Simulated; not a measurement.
# N₂ with COS: structure and interaction energy, part 4 of 4

Gaussian basis.

### 22 PBE0-D4/def2-SVP

The inputs:

ab/in.yaml

```yaml
crystal:
  periodic: [false, false, false]
  atoms:
    - {symbol: N, position_ang: [-0.532359, -0.130908, -2.093850]}
    - {symbol: N, position_ang: [0.525385, 0.089729, -2.234343]}
    - {symbol: O, position_ang: [1.102858, 0.633234, 1.193058]}
    - {symbol: C, position_ang: [0.117974, 0.078852, 1.418734]}
    - {symbol: S, position_ang: [-1.213859, -0.670807, 1.716401]}
basis:
  gaussian: {orbitals: def2-SVP}
hamiltonian: {xc: pbe0, dispersion: d4}
```

a/in.yaml

```yaml
crystal:
  periodic: [false, false, false]
  atoms:
    - {symbol: N, position_ang: [-0.532359, -0.130908, -2.093850]}
    - {symbol: N, position_ang: [0.525385, 0.089729, -2.234343]}
basis:
  gaussian:
    orbitals: def2-SVP
    ghost_atoms:
      - {symbol: O, position_ang: [1.102858, 0.633234, 1.193058]}
      - {symbol: C, position_ang: [0.117974, 0.078852, 1.418734]}
      - {symbol: S, position_ang: [-1.213859, -0.670807, 1.716401]}
hamiltonian: {xc: pbe0, dispersion: d4}
```

b/in.yaml

```yaml
crystal:
  periodic: [false, false, false]
  atoms:
    - {symbol: O, position_ang: [1.102858, 0.633234, 1.193058]}
    - {symbol: C, position_ang: [0.117974, 0.078852, 1.418734]}
    - {symbol: S, position_ang: [-1.213859, -0.670807, 1.716401]}
basis:
  gaussian:
    orbitals: def2-SVP
    ghost_atoms:
      - {symbol: N, position_ang: [-0.532359, -0.130908, -2.093850]}
      - {symbol: N, position_ang: [0.525385, 0.089729, -2.234343]}
hamiltonian: {xc: pbe0, dispersion: d4}
```

The same command starts each run, in its folder.

The run is started by

```console
$ dft run in.yaml --threads 4 --pin off --events-out ev --progress --plain --max-ram 9574MiB
```

Output in ab, cut to the lines that bear on the results:

```text
Functional definition: PBE0
  name "PBE0"
  cite "Adamo & Barone, J. Chem. Phys. 110, 6158 (1999) doi:10.1063/1.478522"
  cite "Perdew, Burke & Ernzerhof, Phys. Rev. Lett. 77, 3865 (1996) doi:10.1103/PhysRevLett.77.3865"
  parent pbe
[...]
719 factors; integrals over basis functions are off by at most 9.8e-4 eV
[...]
mean field -16881.44698010 eV, -620.3817338630 hartree, gradient 5.1e-5 eV, S^2 0.000000; 0 other end points of the search recorded, 0 dependent functions left out
reference -16881.44699377 eV, -620.3817343652 hartree; 22, 22 occupied and 52, 52 virtual orbitals, 719 factors
Total energy: -16881.52353170 eV, -620.3845470823 hartree
```

Log of a, cut to the lines that bear on the results:

```text
Functional definition: PBE0
  name "PBE0"
  cite "Adamo & Barone, J. Chem. Phys. 110, 6158 (1999) doi:10.1063/1.478522"
  cite "Perdew, Burke & Ernzerhof, Phys. Rev. Lett. 77, 3865 (1996) doi:10.1103/PhysRevLett.77.3865"
  parent pbe
[...]
687 factors; their error is unknown
[...]
mean field -2974.62191824 eV, -109.3153392241 hartree, gradient 3.0e-5 eV, S^2 0.000000; 0 other end points of the search recorded, 0 dependent functions left out
reference -2974.62193092 eV, -109.3153396902 hartree; 7, 7 occupied and 67, 67 virtual orbitals, 687 factors
Total energy: -2974.62992017 eV, -109.3156332897 hartree
```

Output in b, cut to the lines that bear on the results:

```text
Functional definition: PBE0
  name "PBE0"
  cite "Adamo & Barone, J. Chem. Phys. 110, 6158 (1999) doi:10.1063/1.478522"
  cite "Perdew, Burke & Ernzerhof, Phys. Rev. Lett. 77, 3865 (1996) doi:10.1103/PhysRevLett.77.3865"
  parent pbe
[...]
721 factors; their error is unknown
[...]
mean field -13906.83146380 eV, -511.0666299056 hartree, gradient 3.0e-5 eV, S^2 0.000000; 0 other end points of the search recorded, 0 dependent functions left out
reference -13906.83147673 eV, -511.0666303810 hartree; 15, 15 occupied and 59, 59 virtual orbitals, 721 factors
Total energy: -13906.87047569 eV, -511.0680635661 hartree
```

Wall times: 0.55 s (ab), 0.3 s (a), 0.4 s (b) on 4 threads of Arm Neoverse V1, shared host.

E(ab) − E(a) − E(b) = -2.23 kJ/mol.

### 23 wB97M-V/def2-SVP

Each input of step 22 (ab, a, b) changes in the same lines:

```diff
-hamiltonian: {xc: pbe0, dispersion: d4}
+hamiltonian: {xc: {name: wB97M-V}}
```

Each run has its own folder and the same command.

The run is started by

```console
$ dft run in.yaml --threads 4 --pin off --events-out ev --progress --plain --max-ram 9574MiB
```

Log of ab, cut to the lines that bear on the results:

```text
Functional definition: wB97M-V
  name "wB97M-V"
  cite "Mardirossian & Head-Gordon, J. Chem. Phys. 144, 214110 (2016) doi:10.1063/1.4952647"
  cite "Becke, J. Chem. Phys. 107, 8554 (1997) doi:10.1063/1.475007"
  cite "Vydrov & Van Voorhis, J. Chem. Phys. 133, 244103 (2010) doi:10.1063/1.3521275"
  # Of w^i u^j: cxij and so on, Table III.
[...]
  gx(w, u) = 1 - cx + cx01*u + cx10*w
[...]
719 factors; integrals over basis functions are off by at most 9.8e-4 eV
163 factors; integrals over basis functions are off by at most 1.0e-5 eV
[...]
mean field -16890.00780733 eV, -620.6963384608 hartree, gradient 2.0e-5 eV, S^2 0.000000; 0 other end points of the search recorded, 0 dependent functions left out
reference -16890.00783143 eV, -620.6963393465 hartree; 22, 22 occupied and 52, 52 virtual orbitals, 719 factors
Total energy: -16890.00783143 eV, -620.6963393465 hartree
```

a printed, cut to the lines that bear on the results:

```text
Functional definition: wB97M-V
  name "wB97M-V"
  cite "Mardirossian & Head-Gordon, J. Chem. Phys. 144, 214110 (2016) doi:10.1063/1.4952647"
  cite "Becke, J. Chem. Phys. 107, 8554 (1997) doi:10.1063/1.475007"
  cite "Vydrov & Van Voorhis, J. Chem. Phys. 133, 244103 (2010) doi:10.1063/1.3521275"
  # Of w^i u^j: cxij and so on, Table III.
[...]
  gx(w, u) = 1 - cx + cx01*u + cx10*w
[...]
      + integral(e_c_pw_mod_opposite_spin*gos(b97_w_opposite, b97_u_opposite)) + vv10(b, c)
687 factors; their error is unknown
133 factors; integrals over basis functions are off by at most 4.1e-5 eV
[...]
mean field -2977.37186655 eV, -109.4163979605 hartree, gradient 7.5e-5 eV, S^2 0.000000; 0 other end points of the search recorded, 0 dependent functions left out
reference -2977.37188808 eV, -109.4163987518 hartree; 7, 7 occupied and 67, 67 virtual orbitals, 687 factors
Total energy: -2977.37188808 eV, -109.4163987518 hartree
```

b printed, cut to the lines that bear on the results:

```text
Functional definition: wB97M-V
  name "wB97M-V"
  cite "Mardirossian & Head-Gordon, J. Chem. Phys. 144, 214110 (2016) doi:10.1063/1.4952647"
  cite "Becke, J. Chem. Phys. 107, 8554 (1997) doi:10.1063/1.475007"
  cite "Vydrov & Van Voorhis, J. Chem. Phys. 133, 244103 (2010) doi:10.1063/1.3521275"
  # Of w^i u^j: cxij and so on, Table III.
[...]
  gx(w, u) = 1 - cx + cx01*u + cx10*w
[...]
      + integral(e_c_pw_mod_opposite_spin*gos(b97_w_opposite, b97_u_opposite)) + vv10(b, c)
718 factors; their error is unknown
153 factors; integrals over basis functions are off by at most 3.1e-5 eV
[...]
mean field -13912.61805281 eV, -511.2792831295 hartree, gradient 5.2e-5 eV, S^2 0.000000; 0 other end points of the search recorded, 0 dependent functions left out
reference -13912.61807543 eV, -511.2792839609 hartree; 15, 15 occupied and 59, 59 virtual orbitals, 718 factors
Total energy: -13912.61807543 eV, -511.2792839609 hartree
```

Wall times: 2 s (ab), 1.1 s (a), 1.8 s (b) on 4 threads of Arm Neoverse V1, shared host.

E(ab) − E(a) − E(b) = -1.72 kJ/mol.

### 24 CCSD(T)/def2-SVP

The same edit goes into each in.yaml of step 23 (ab, a, b):

```diff
-hamiltonian: {xc: {name: wB97M-V}}
+correlation: {method: ccsd_t}
```

Each run has its own folder and the same command.

The run is started by

```console
$ dft run in.yaml --threads 4 --pin off --events-out ev --progress --plain --max-ram 9574MiB
```

ab printed, cut to the lines that bear on the results:

```text
Functional definition: HF
  name "HF"
  cite "Fock, Z. Phys. 61, 126 (1930) doi:10.1007/BF01340294"
  parent pbe
[...]
719 factors; integrals over basis functions are off by at most 9.8e-4 eV
[...]
mean field -16841.53943327 eV, -618.9151585672 hartree, gradient 7.3e-6 eV, S^2 0.000000; 0 other end points of the search recorded, 0 dependent functions left out
9 core orbitals not correlated: weight in the atoms' cores, before any rotation towards them, 1.000 or more for the frozen orbitals, at most 0.000 for the correlated occupied ones
reference -16841.53943327 eV, -618.9151585672 hartree; 13, 13 occupied and 52, 52 virtual orbitals, 719 factors
second order -20.17962805 eV of doubles, -0.00000000 eV of singles
cycle   1  -19.49083761 eV  change    6.9e-1 eV  update   1.4e-1
[...]
cycle   9  -20.38475558 eV  change   -2.1e-5 eV  update   1.8e-5
perturbative correction -0.87130904 eV, -0.0320200167 hartree
Total energy: -16862.79549789 eV, -619.6963045340 hartree
```

Output in a, cut to the lines that bear on the results:

```text
Functional definition: HF
  name "HF"
  cite "Fock, Z. Phys. 61, 126 (1930) doi:10.1007/BF01340294"
  parent pbe
[...]
538 factors; integrals over basis functions are off by at most 1.1e-3 eV
[...]
mean field -2962.05843177 eV, -108.8536396124 hartree, gradient 2.3e-6 eV, S^2 0.000000; 0 other end points of the search recorded, 0 dependent functions left out
2 core orbitals not correlated: weight in the atoms' cores, before any rotation towards them, 1.000 or more for the frozen orbitals, at most 0.000 for the correlated occupied ones
reference -2962.05843177 eV, -108.8536396124 hartree; 5, 5 occupied and 67, 67 virtual orbitals, 538 factors
second order -8.35876888 eV of doubles, -0.00000000 eV of singles
cycle   1  -8.05928886 eV  change    3.0e-1 eV  update   7.6e-2
[...]
cycle   8  -8.42802969 eV  change    5.9e-6 eV  update   5.6e-6
perturbative correction -0.32403913 eV, -0.0119082185 hartree
Total energy: -2970.81050059 eV, -109.1752722091 hartree
```

Log of b, cut to the lines that bear on the results:

```text
Functional definition: HF
  name "HF"
  cite "Fock, Z. Phys. 61, 126 (1930) doi:10.1007/BF01340294"
  parent pbe
[...]
581 factors; integrals over basis functions are off by at most 1.5e-3 eV
[...]
mean field -13879.50827136 eV, -510.0625211040 hartree, gradient 1.8e-6 eV, S^2 0.000000; 0 other end points of the search recorded, 0 dependent functions left out
7 core orbitals not correlated: weight in the atoms' cores, before any rotation towards them, 1.000 or more for the frozen orbitals, at most 0.000 for the correlated occupied ones
reference -13879.50827136 eV, -510.0625211040 hartree; 8, 8 occupied and 59, 59 virtual orbitals, 581 factors
second order -11.79201888 eV of doubles, -0.00000000 eV of singles
cycle   1  -11.41567734 eV  change    3.8e-1 eV  update   1.2e-1
[...]
cycle   9  -11.93795374 eV  change   -1.2e-5 eV  update   1.6e-5
perturbative correction -0.54333150 eV, -0.0199670645 hartree
Total energy: -13891.98955660 eV, -510.5211998765 hartree
```

Times: 1.2 s (ab), 0.4 s (a), 0.6 s (b) on 4 threads of Arm Neoverse V1, shared host.

E(ab) − E(a) − E(b) = +0.44 kJ/mol.

### 25 Vibrations of the pair

File vib/in.yaml:

```yaml
crystal:
  periodic: [false, false, false]
  atoms:
    - {symbol: N, position_ang: [-0.532359, -0.130908, -2.093850]}
    - {symbol: N, position_ang: [0.525385, 0.089729, -2.234343]}
    - {symbol: O, position_ang: [1.102858, 0.633234, 1.193058]}
    - {symbol: C, position_ang: [0.117974, 0.078852, 1.418734]}
    - {symbol: S, position_ang: [-1.213859, -0.670807, 1.716401]}
basis:
  gaussian: {orbitals: def2-TZVP}
hamiltonian: {xc: pbe0, dispersion: d4}
phonons: {temperatures: {t_min: 298.15, t_max: 900, t_step: 200}}
```

The run is started by

```console
$ dft run in.yaml --threads 4 --pin off --events-out ev --progress --plain --max-ram 9574MiB
```

The log of the run, cut to the lines that bear on the results:

```text
Functional definition: PBE0
  name "PBE0"
  cite "Adamo & Barone, J. Chem. Phys. 110, 6158 (1999) doi:10.1063/1.478522"
  cite "Perdew, Burke & Ernzerhof, Phys. Rev. Lett. 77, 3865 (1996) doi:10.1103/PhysRevLett.77.3865"
  parent pbe
[...]
912 factors; their error is unknown
[...]
mean field -16892.38792486 eV, -620.7838061667 hartree, gradient 7.3e-5 eV, S^2 0.000000; 0 other end points of the search recorded, 0 dependent functions left out
[...]
reference -16892.38794945 eV, -620.7838070706 hartree; 22, 22 occupied and 139, 139 virtual orbitals, 912 factors
[... from here to the last solve, the lines of the solves are left out (29 solves) ...]
[...]
WARN: phonons: 2 modes above zero are rigid motions of the cell's bodies and no vibrations: the zero-point energy, free energy, entropy and heat capacity leave them out. With what each would have added to F at 898 K, by the weight of its row in the mesh: 0.01 cm⁻¹ (-0.832 eV; rigid weight [...]
WARN: phonons: modes at or below zero, which the zero-point energy, F, S and C_V leave out: 1, the lowest at -13.17 cm⁻¹. A minimum has none, and a first-order saddle one
[...]
Total energy: -16892.46448739 eV, -620.7866197877 hartree
Atom 0 at    -0.532359    -0.130908    -2.093850 Å, force    -0.001307     0.000145     0.000164 eV/Å
Atom 1 at     0.525385     0.089729    -2.234343 Å, force     0.001313    -0.000154    -0.000186 eV/Å
Atom 2 at     1.102858     0.633234     1.193058 Å, force     0.000399     0.000481     0.000685 eV/Å
Atom 3 at     0.117974     0.078852     1.418734 Å, force    -0.001023    -0.000676    -0.001114 eV/Å
Atom 4 at    -1.213859    -0.670807     1.716401 Å, force     0.000618     0.000203     0.000452 eV/Å
Dipole moment:    -0.128427    -0.072139     0.030894 e Å
Vibrations: -13.17 13.15 43.33 47.20 539.11 539.92 900.58 2154.87 2482.31 cm⁻¹, zero-point energy 0.416616 eV
```

Run time: 34 s. Hardware: 4 threads of Arm Neoverse V1, shared host.

The modes, with what each moves most:

```
mode  wavenumber (cm⁻¹)                                                            character
   1                13i  not assigned (largely outside the bonds, angles and torsions drawn)
   2                 13  not assigned (largely outside the bonds, angles and torsions drawn)
   3                 43  not assigned (largely outside the bonds, angles and torsions drawn)
   4                 47  not assigned (largely outside the bonds, angles and torsions drawn)
   5                539                                                                 bend
   6                540                                                                 bend
   7                901                                                          C–S stretch
   8               2155                                                          C–O stretch
   9               2482                                                          N–N stretch
```

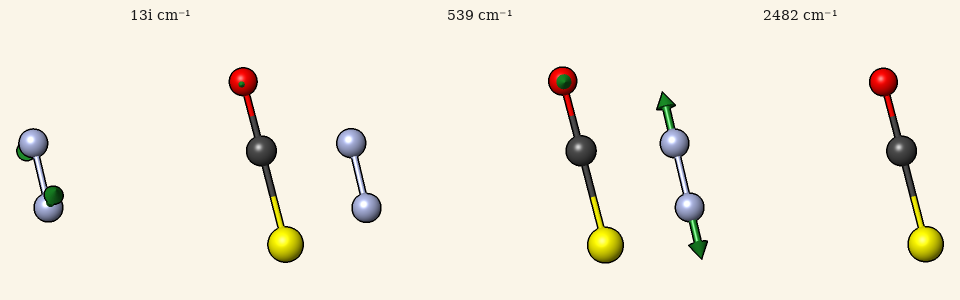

How the atoms move in 3 of the modes.

Vibrational sums (real modes only):

```
T (K)  entropy (J/mol/K)  heat capacity (J/mol/K)
  298               78.5                     36.7
  498               99.4                     44.4
  698              115.2                     49.5
  898              128.2                     53.5
```

Modes under 50 cm⁻¹ weigh heavily in the entropy, and the harmonic picture is poor for them.

### 26 The ladder

The basis limit takes Hartree-Fock with exponent 7.88 and MP2 correlation with exponent 2.97 from the triple- and quadruple-zeta runs, and adds the coupled-cluster step over MP2 from triple zeta. Where a quadruple-zeta run was CCSD(T), only its Hartree-Fock and MP2 parts are used.

Rows are in def2-TZVPPD; times add the 3 runs of a level on a shared host, so small differences are noise.

```
      method                    rung  interaction (kJ/mol)  from CCSD(T)/CBS (kJ/mol)     time
      PBE-D4                     GGA                 -3.16                      -0.98    3.2 s
   revPBE-D4                     GGA                 -2.83                      -0.65    3.5 s
     BLYP-D4                     GGA                 -2.05                      +0.13    3.9 s
   r2SCAN-D4                meta-GGA                 -2.25                      -0.07    6.7 s
      B97M-V                meta-GGA                 -1.99                      +0.19     11 s
     PBE0-D4                  hybrid                 -2.71                      -0.53    4.2 s
    B3LYP-D4                  hybrid                 -2.37                      -0.19    4.7 s
    HSE06-D4         screened hybrid                 -2.70                      -0.52    4.5 s
     wB97X-V  range-separated hybrid                 -2.33                      -0.15     11 s
     wB97M-V  range-separated hybrid                 -2.07                      +0.11     13 s
      B2PLYP           double hybrid                  0.16                      +2.34    8.2 s
Hartree-Fock            wavefunction                  2.34                      +4.52         
         MP2            wavefunction                 -2.50                      -0.32         
        CCSD            wavefunction                 -0.98                      +1.20         
     CCSD(T)            wavefunction                 -1.72                      +0.46     86 s
 CCSD(T)/CBS                                         -2.18                          0  1.8 min
```

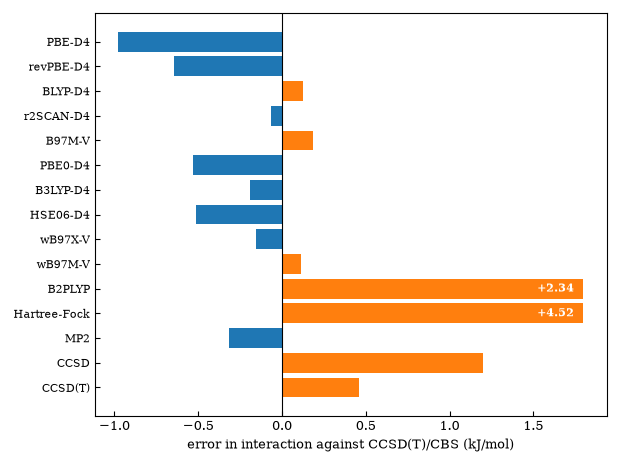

Deviations from CCSD(T)/CBS, method by method. Bars with a number in them are cut short.

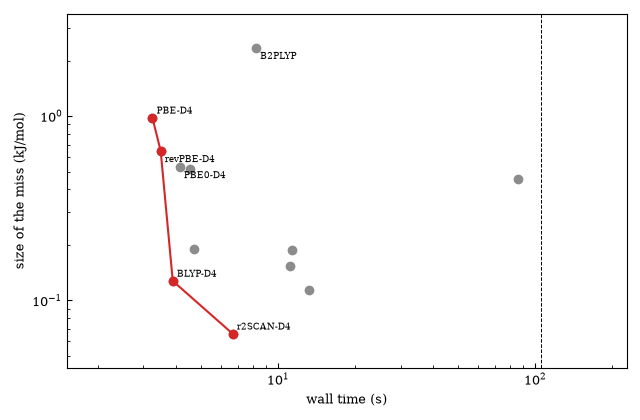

Accuracy for the time spent; red marks the levels that beat every quicker one drawn (of those quicker than the yardstick), and the dashed line is the time of CCSD(T)/CBS. Only those levels and the largest misses are named. Times are from a shared host.

r2SCAN-D4 reaches 0.07 kJ/mol from the reference in 6.7 s, where CCSD(T)/CBS took 1.8 min; the quickest level in the cost chart, PBE-D4, takes 3.2 s and misses by 0.98 kJ/mol.

### 27 What came out

The summary covers parts 1 to 4.

| quantity | value |
| --- | --- |
| interaction energy, CCSD(T)/CBS | -2.18 kJ/mol |
| of it Hartree-Fock (basis limit) | +2.34 kJ/mol |
| D4 term of PBE0-D4 | -2.85 kJ/mol |
| shortest contact | N2–O3 3.52 Å |
| lowest wavenumber | 13i cm⁻¹ |

What this shows: The pair is bound by 2.18 kJ/mol at fixed fragment shapes. Hartree-Fock doesn't bind it at this geometry, so correlation, mostly dispersion, holds it together. Among the functionals r2SCAN-D4 lands nearest to CCSD(T)/CBS (-0.07 kJ/mol) and B2PLYP farthest (+2.34 kJ/mol). Mean unsigned error by rung: GGA 0.58, meta-GGA 0.13, hybrid 0.36, screened hybrid 0.52, range-separated hybrid 0.13, double hybrid 2.34 kJ/mol. The double hybrids carry no dispersion term here, unlike the levels marked D4 or V. PBE-D4 gives an interaction energy 0.98 kJ/mol too low, 45 % of the reference. CCSD(T) moves by -0.46 kJ/mol from triple zeta to the limit; gaps between functionals far smaller than that don't rank them. A lower arrangement may exist.
